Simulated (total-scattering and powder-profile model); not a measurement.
# NH₄F on a powder diffractometer, simulated

NH₄F, hexagonal, space group P6₃mc (No. 186); a = 4.436 Å and c = 7.158 Å. The scan is simulated, not measured: kinematic lines for Cu Kα₁ and Kα₂ radiation, an instrument's peak width, crystallites of 200 nm and a microstrain of 0.1 %, a background and counting noise; each point is the mean of three steps.

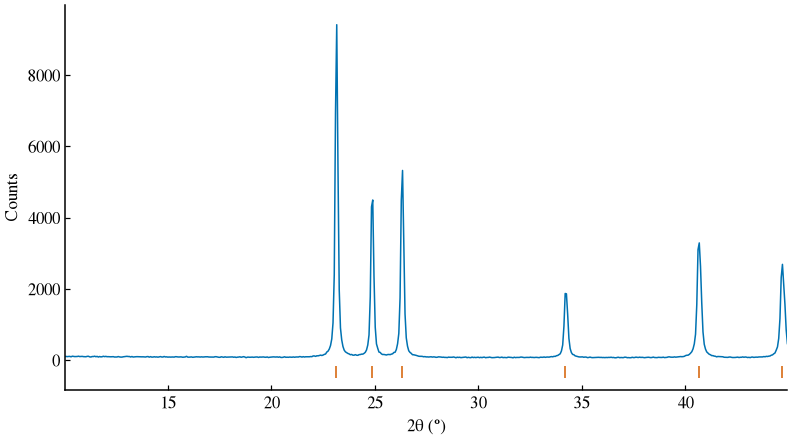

The ticks mark the lines that reach 0.4 % of the strongest; all six that reach 3 % of the strongest form maxima of their own. The highest peak, at 23.15°, is (100) with d = 3.842 Å. Kα₂ sets a second peak of half the height beside each line, 0.11° higher for (110) at 40.6°, where a line is 0.14° wide, so that the two merge.
